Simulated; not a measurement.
Elastic-constant calculation of ScCd (part 1 of 2)

The run: elastic-constant calculation of ScCd (Pm-3m, 2 atoms in the cell). Method and program: DFT, PBEsol, plane waves, PAW, no spin polarisation.

The structure derives from a Materials Project entry. Figures and captions count atoms from 1; the log counts them from 0 in places.

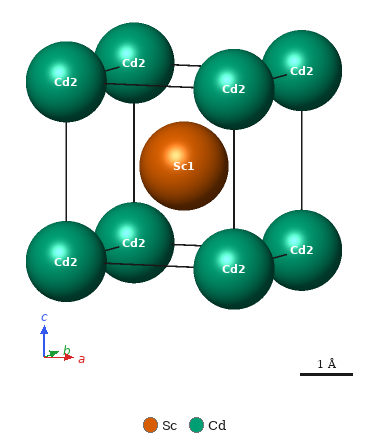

Figure 1. The structure (spheres-only view of the cell of the calculation, seen slightly off an axis; atoms are numbered from 1 in the order of the input).

## Results in brief

| quantity | value |
| --- | --- |
| outcome | converged |
| space group (tolerance 0.01 Å) | Pm-3m (221) |
| electrons treated | 31 |
| free energy | −10296.1259 eV |
| Fermi energy | 12.943 eV |
| pressure | 0.00 GPa |
| largest force (length of the vector) | under 0.001 eV/Å |
| hardware | 1 thread of Arm Neoverse V1, 24 GiB of memory available, shared host |
| wall time | 94 s |
| peak memory | 0.44 GiB |

## Notes

Settings chosen away from the usual ones: scf.eigensolver.kind = "davidson", accuracy = "medium".

## The input
```yaml
crystal:
  lattice:
    - [3.48543278117, 0.0, 0.0]
    - [0.0, 3.48543278117, 0.0]
    - [0.0, 0.0, 3.48543278117]
  atoms:
    - { symbol: Sc, position: [0.5, 0.5, 0.5] }
    - { symbol: Cd, position: [0.0, 0.0, 0.0] }
kpoints:
  mp_grid: { grid: [12, 12, 12] }
scf:
  occupations: { method: fermi_dirac, width: 0.1 }
  eigensolver: { kind: davidson }
hamiltonian:
  xc: pbesol
  pseudopotentials: { kind: paw }
elastic:
  mode: relaxed_ion
  stencil: four_point
  amplitude: 0.003
accuracy: medium
```

Command:
```bash
dft run input.yaml --threads 1 --pin off --max-ram 2048MiB --backend cpu --events-out ev --progress --plain --runs-dir out
```

## What the program printed
```
Engine: dft, aarch64-unknown-linux-gnu
Pseudopotentials: kind: paw
Pseudopotential: Sc, paw, valence charge 11, recommended cutoff 420 eV (normal), Sc.paw
Pseudopotential: Cd, paw, valence charge 20, recommended cutoff 420 eV (normal), Cd.paw
Functional definition: PBEsol
  exchange = pbesol_x
  correlation = pbesol_c
Crystal: 2 atoms, lattice volume = 42.342 Å³
Basis set: ecut = 420 eV, 799 PW (Γ), exchange–correlation on 48×48×48 points (8 copies of the dense FFT grid, shifted against one another)
Bands: 20, of which v1, the nominal top of the filled ones, is band 16 counted from 1 (15 counted from 0)
Symmetry: 48 space group operations
Space group: Pm-3m (ITA 221), of the structure as read, at distance tolerance 3.5e-5 Å
k-points: 84 of 1728
Non-local potential: Sc, projectors of the file, l = 0: 3, l = 1: 2, l = 2: 3, l = 3: 1
Non-local potential: Cd, projectors of the file, l = 0: 3, l = 1: 2, l = 2: 2, l = 3: 1
PAW form: soft (Blöchl's): semilocal exchange-correlation on the pseudo side does not see the compensation charge
PAW frozen core: Sc, regenerated for the run's functional, and the local potential with it (the file was generated under x = pbe(κ = 0.804, μ = 0.2195149727645171), c = pbe(β = 0.06672455060314922))
PAW frozen core: Cd, regenerated for the run's functional, and the local potential with it (the file was generated under x = pbe(κ = 0.804, μ = 0.2195149727645171), c = pbe(β = 0.06672455060314922))
PAW one-centre angular grid: Sc, 590 points (default); XC on 64 Gauss nodes
PAW one-centre angular grid: Cd, 590 points (default); XC on 64 Gauss nodes
Initial density: superposition of atomic densities (neutral atoms: chi_scale 0, normalization atom), corrected by the library's trained network
Initial wavefunctions: pseudopotential atomic-orbital guess
Functional: x = pbesol(κ = 0.804, μ = 0.12345679012345678), c = pbesol(β = 0.046)
SCF iter   1: F=—  HF=-10296.130482 eV  |F-HF|=—  |Δ(HF+E_count)|=         —  Δρ=6.34e-3  dr2=1.51e-2  ethr=1.77e-3  ⟨swp⟩=5.3  Hψ=6349  notcnv=0
preconditioner: auto → Kerker (q_TF=auto, 2.590 Å⁻¹)  [metal: Δε(μ)=0.019 eV  Ē_g=8.478 eV  σ=0.100 eV  W_gap=0.05  n_scr=18 (ndim 8)  ℏωp=22.1 eV  f_vac=0.000  D(μ)=1.97/eV (n_scr^D=18)]
SCF iter   2: F=—  HF=-10296.126451 eV  |F-HF|=—  |Δ(HF+E_count)|=   4.03e-3  Δρ=2.42e-3  dr2=2.25e-3  ethr=4.88e-5  ⟨swp⟩=3.3  Hψ=3934  notcnv=0
iter 3 solved again at ethr=5.74e-7 eV; its pass at ethr=7.24e-6 eV (dr2=1.78e-4 eV) is discarded
SCF iter   3: F=—  HF=-10296.125928 eV  |F-HF|=—  |Δ(HF+E_count)|=   5.23e-4  Δρ=7.66e-4  dr2=1.66e-4  ethr=5.74e-7  ⟨swp⟩=3.0  Hψ=6866  notcnv=0
SCF iter   4: F=—  HF=-10296.125930 eV  |F-HF|=—  |Δ(HF+E_count)|=   1.82e-6  Δρ=2.68e-4  dr2=2.25e-5  ethr=5.36e-7  ⟨swp⟩=3.0  Hψ=3280  notcnv=0
SCF iter   5: F=—  HF=-10296.125867 eV  |F-HF|=—  |Δ(HF+E_count)|=   6.28e-5  Δρ=6.48e-5  dr2=1.74e-6  ethr=7.27e-8  ⟨swp⟩=3.2  Hψ=3626  notcnv=0
SCF iter   6: F=—  HF=-10296.125867 eV  |F-HF|=—  |Δ(HF+E_count)|=   1.64e-7  Δρ=1.31e-5  dr2=8.69e-8  ethr=5.60e-9  ⟨swp⟩=3.1  Hψ=3275  notcnv=0
SCF iter   7: F=—  HF=-10296.125867 eV  |F-HF|=—  |Δ(HF+E_count)|=   6.94e-9  Δρ=3.67e-6  dr2=4.32e-9  ethr=2.80e-10  ⟨swp⟩=3.6  Hψ=3893  notcnv=0
SCF iter   8: F=—  HF=-10296.125867 eV  |F-HF|=—  |Δ(HF+E_count)|=  8.37e-11  Δρ=7.28e-7  dr2=2.22e-10  ethr=1.39e-11  ⟨swp⟩=3.8  Hψ=3892  notcnv=0
SCF iter   9: F=—  HF=-10296.125867 eV  |F-HF|=—  |Δ(HF+E_count)|=  3.09e-11  Δρ=1.26e-7  dr2=4.71e-12  ethr=1.01e-12 (applied; sched 1.00e-12)  ⟨swp⟩=3.9  Hψ=3699  notcnv=0
SCF iter  10: F=—  HF=-10296.125867 eV  |F-HF|=—  |Δ(HF+E_count)|=  2.73e-11  Δρ=3.11e-8  dr2=2.55e-13  ethr=1.00e-12  ⟨swp⟩=2.0  Hψ=3062  notcnv=0
SCF iter  11: F=-10296.125867 eV  HF=-10296.125867 eV  |F-HF|=1.82e-12  |Δ(HF+E_count)|=  2.00e-11  Δρ=1.00e-8  dr2=3.00e-14  ethr=1.00e-12  ⟨swp⟩=2.0  Hψ=3062  notcnv=0
SCF 1 converged in 11 iterations: F = -10296.125867 eV  dr2 = 3.00e-14
  Residual-converged pass: ⟨swp⟩=3.8  Hψ=4524  notcnv=0  max |occ|·‖R‖ = 9.9e-9 eV (tolerance 1.0e-8 eV)  dr2=2.31e-14  dr2_onsite=5.14e-15  max |Δocc| = 9.2e-8
  greatest PAW one-centre occupation: 1.000 electrons in one spin orbital (limit 2), on the Cd atom at site 1 (counted from 0), in its partial waves of l = 0
Crystal: 2 atoms, lattice volume = 42.088 Å³
Symmetry: 16 space group operations
k-points: 196 of 1728
Initial density: handed on by an earlier stage of this run
Initial wavefunctions: those handed on with the density
iter 1 solved again at ethr=1.73e-6 eV; its pass at ethr=1.00e-1 eV (dr2=5.36e-4 eV) is discarded
SCF iter   1: F=—  HF=-10296.125568 eV  |F-HF|=—  |Δ(HF+E_count)|=         —  Δρ=6.45e-4  dr2=2.93e-4  ethr=1.73e-6  ⟨swp⟩=4.7  Hψ=21241  notcnv=0  defer=1
preconditioner: auto → Kerker (q_TF=auto, 2.593 Å⁻¹)  [metal: Δε(μ)=0.017 eV  Ē_g=8.493 eV  σ=0.100 eV  W_gap=0.04  n_scr=18 (ndim 8)  ℏωp=22.2 eV  f_vac=0.000  D(μ)=2.06/eV (n_scr^D=18)]
SCF iter   2: F=—  HF=-10296.125497 eV  |F-HF|=—  |Δ(HF+E_count)|=   7.09e-5  Δρ=2.97e-4  dr2=7.49e-5  ethr=9.46e-7  ⟨swp⟩=2.5  Hψ=7261  notcnv=0
iter 3 solved again at ethr=1.99e-8 eV; its pass at ethr=2.42e-7 eV (dr2=6.17e-6 eV) is discarded
SCF iter   3: F=—  HF=-10296.125418 eV  |F-HF|=—  |Δ(HF+E_count)|=   7.94e-5  Δρ=9.99e-5  dr2=6.22e-6  ethr=1.99e-8  ⟨swp⟩=2.2  Hψ=16226  notcnv=0
SCF iter   4: F=—  HF=-10296.125416 eV  |F-HF|=—  |Δ(HF+E_count)|=   1.52e-6  Δρ=2.93e-5  dr2=7.40e-7  ethr=1.99e-8  ⟨swp⟩=3.0  Hψ=7760  notcnv=0
SCF iter   5: F=—  HF=-10296.125416 eV  |F-HF|=—  |Δ(HF+E_count)|=   2.34e-7  Δρ=7.11e-6  dr2=2.50e-8  ethr=2.39e-9  ⟨swp⟩=3.2  Hψ=8047  notcnv=0
SCF iter   6: F=—  HF=-10296.125416 eV  |F-HF|=—  |Δ(HF+E_count)|=  3.09e-11  Δρ=2.42e-6  dr2=1.85e-9  ethr=8.05e-11  ⟨swp⟩=3.7  Hψ=8833  notcnv=0
SCF iter   7: F=—  HF=-10296.125416 eV  |F-HF|=—  |Δ(HF+E_count)|=  1.53e-10  Δρ=7.72e-7  dr2=3.63e-10  ethr=5.95e-12  ⟨swp⟩=3.7  Hψ=9506  notcnv=0
SCF iter   8: F=—  HF=-10296.125416 eV  |F-HF|=—  |Δ(HF+E_count)|=  8.00e-11  Δρ=9.63e-8  dr2=3.40e-12  ethr=1.17e-12  ⟨swp⟩=3.9  Hψ=9019  notcnv=0
SCF iter   9: F=—  HF=-10296.125416 eV  |F-HF|=—  |Δ(HF+E_count)|=  1.82e-12  Δρ=3.02e-8  dr2=3.26e-13  ethr=1.00e-12  ⟨swp⟩=2.0  Hψ=7155  notcnv=0
SCF iter  10: F=-10296.125416 eV  HF=-10296.125416 eV  |F-HF|=0.00e0  |Δ(HF+E_count)|=  5.46e-12  Δρ=5.81e-9  dr2=1.12e-14  ethr=1.00e-12  ⟨swp⟩=2.0  Hψ=7153  notcnv=0
SCF 2 converged in 10 iterations: F = -10296.125416 eV  dr2 = 1.12e-14
  Residual-converged pass: ⟨swp⟩=3.5  Hψ=10216  notcnv=0  max |occ|·‖R‖ = 9.9e-9 eV (tolerance 1.0e-8 eV)  dr2=8.29e-15  dr2_onsite=3.06e-15  max |Δocc| = 1.1e-8
Crystal: 2 atoms, lattice volume = 42.596 Å³
Basis set: ecut = 420 eV, 839 PW (Γ), exchange–correlation on 48×48×48 points (8 copies of the dense FFT grid, shifted against one another)
iter 1 solved again at ethr=7.83e-10 eV; its pass at ethr=1.00e-1 eV (dr2=2.43e-7 eV) is discarded
SCF iter   1: F=—  HF=-10296.125486 eV  |F-HF|=—  |Δ(HF+E_count)|=         —  Δρ=1.41e-5  dr2=1.26e-7  ethr=7.83e-10  ⟨swp⟩=5.0  Hψ=19594  notcnv=0
preconditioner: auto → Kerker (q_TF=auto, 2.588 Å⁻¹)  [metal: Δε(μ)=0.009 eV  Ē_g=8.460 eV  σ=0.100 eV  W_gap=0.02  n_scr=18 (ndim 8)  ℏωp=22.0 eV  f_vac=0.000  D(μ)=2.06/eV (n_scr^D=18)]
SCF iter   2: F=—  HF=-10296.125425 eV  |F-HF|=—  |Δ(HF+E_count)|=   6.06e-5  Δρ=6.92e-6  dr2=3.56e-8  ethr=4.05e-10  ⟨swp⟩=3.3  Hψ=7594  notcnv=0
iter 3 solved again at ethr=1.01e-11 eV; its pass at ethr=1.15e-10 eV (dr2=3.14e-9 eV) is discarded
SCF iter   3: F=—  HF=-10296.125425 eV  |F-HF|=—  |Δ(HF+E_count)|=   1.12e-8  Δρ=1.88e-6  dr2=3.15e-9  ethr=1.01e-11  ⟨swp⟩=2.4  Hψ=15335  notcnv=0
SCF iter   4: F=—  HF=-10296.125425 eV  |F-HF|=—  |Δ(HF+E_count)|=  9.40e-10  Δρ=5.63e-7  dr2=2.19e-10  ethr=1.01e-11  ⟨swp⟩=3.1  Hψ=7807  notcnv=0
SCF iter   5: F=—  HF=-10296.125425 eV  |F-HF|=—  |Δ(HF+E_count)|=  6.37e-11  Δρ=2.15e-7  dr2=1.59e-11  ethr=1.00e-12  ⟨swp⟩=3.3  Hψ=8271  notcnv=0
SCF iter   6: F=—  HF=-10296.125425 eV  |F-HF|=—  |Δ(HF+E_count)|=    0.00e0  Δρ=5.69e-8  dr2=1.27e-12  ethr=1.00e-12  ⟨swp⟩=2.0  Hψ=7155  notcnv=0
iter 7 closing phase opened: the close's accurate solve read dr2=1.43e-13 eV against 1.00e-13 eV; the close is withheld, and while its budget lasts the loop goes on, solving accurately
SCF iter   7: F=-10296.125425 eV  HF=-10296.125425 eV  |F-HF|=3.64e-12  |Δ(HF+E_count)|=    0.00e0  Δρ=1.28e-8  dr2=8.80e-14  ethr=1.00e-12  ⟨swp⟩=2.0  Hψ=18098  notcnv=0
SCF iter   8: F=—  HF=-10296.125425 eV  |F-HF|=—  |Δ(HF+E_count)|=  3.64e-12  Δρ=1.52e-8  dr2=1.43e-13  ethr=1.00e-12  ⟨swp⟩=1.0  Hψ=3921  notcnv=0
SCF iter   9: F=-10296.125425 eV  HF=-10296.125425 eV  |F-HF|=1.82e-12  |Δ(HF+E_count)|=    0.00e0  Δρ=2.77e-9  dr2=4.21e-15  ethr=1.00e-12  ⟨swp⟩=3.1  Hψ=8786  notcnv=0
SCF 3 converged in 9 iterations: F = -10296.125425 eV  dr2 = 4.21e-15
  Residual-converged pass: the last iteration was solved by the pass's rule, and is the pass (adopted: true)  max |occ|·‖R‖ = 9.9e-9 eV (tolerance 1.0e-8 eV)  dr2=4.21e-15  dr2_onsite=4.07e-16
Crystal: 2 atoms, lattice volume = 42.469 Å³
Basis set: ecut = 420 eV, 815 PW (Γ), exchange–correlation on 48×48×48 points (8 copies of the dense FFT grid, shifted against one another)
SCF iter   1: F=—  HF=-10296.125756 eV  |F-HF|=—  |Δ(HF+E_count)|=         —  Δρ=2.91e-6  dr2=7.69e-11  ethr=1.59e-12 (applied; sched 1.00e-12)  ⟨swp⟩=6.3  Hψ=17837  notcnv=0  reapply=1
preconditioner: auto → Kerker (q_TF=auto, 2.589 Å⁻¹)  [metal: Δε(μ)=0.015 eV  Ē_g=8.472 eV  σ=0.100 eV  W_gap=0.04  n_scr=18 (ndim 8)  ℏωp=22.1 eV  f_vac=0.000  D(μ)=2.05/eV (n_scr^D=18)]
SCF iter   2: F=—  HF=-10296.125756 eV  |F-HF|=—  |Δ(HF+E_count)|=  3.44e-10  Δρ=1.48e-6  dr2=2.00e-11  ethr=1.00e-12  ⟨swp⟩=2.0  Hψ=7164  notcnv=0
SCF iter   3: F=-10296.125756 eV  HF=-10296.125756 eV  |F-HF|=3.64e-12  |Δ(HF+E_count)|=  1.18e-10  Δρ=1.48e-8  dr2=6.27e-14  ethr=1.00e-12  ⟨swp⟩=2.0  Hψ=7156  notcnv=0
SCF 4 converged in 3 iterations: F = -10296.125756 eV  dr2 = 6.27e-14
  Residual-converged pass: ⟨swp⟩=3.8  Hψ=10401  notcnv=0  max |occ|·‖R‖ = 1.0e-8 eV (tolerance 1.0e-8 eV)  dr2=3.35e-14  dr2_onsite=1.71e-14  max |Δocc| = 8.2e-12
Crystal: 2 atoms, lattice volume = 42.215 Å³
SCF iter   1: F=—  HF=-10296.125756 eV  |F-HF|=—  |Δ(HF+E_count)|=         —  Δρ=1.59e-7  dr2=3.16e-12  ethr=1.13e-12 (applied; sched 1.00e-12)  ⟨swp⟩=6.4  Hψ=18060  notcnv=0
preconditioner: auto → Kerker (q_TF=auto, 2.591 Å⁻¹)  [metal: Δε(μ)=0.011 eV  Ē_g=8.496 eV  σ=0.100 eV  W_gap=0.03  n_scr=18 (ndim 8)  ℏωp=22.1 eV  f_vac=0.000  D(μ)=2.05/eV (n_scr^D=18)]
SCF iter   2: F=—  HF=-10296.125756 eV  |F-HF|=—  |Δ(HF+E_count)|=  3.64e-12  Δρ=8.41e-8  dr2=9.08e-13  ethr=1.00e-12  ⟨swp⟩=2.0  Hψ=7154  notcnv=0
SCF iter   3: F=-10296.125756 eV  HF=-10296.125756 eV  |F-HF|=1.82e-12  |Δ(HF+E_count)|=  1.82e-12  Δρ=1.25e-8  dr2=3.67e-14  ethr=1.00e-12  ⟨swp⟩=2.0  Hψ=7153  notcnv=0
SCF 5 converged in 3 iterations: F = -10296.125756 eV  dr2 = 3.67e-14
  Residual-converged pass: ⟨swp⟩=3.9  Hψ=10290  notcnv=0  max |occ|·‖R‖ = 1.0e-8 eV (tolerance 1.0e-8 eV)  dr2=6.32e-14  dr2_onsite=1.23e-14  max |Δocc| = 9.9e-12
Crystal: 2 atoms, lattice volume = 42.341 Å³
Symmetry: 8 space group operations
k-points: 301 of 1728
iter 1 solved again at ethr=3.94e-8 eV; its pass at ethr=1.00e-1 eV (dr2=1.22e-5 eV) is discarded
```
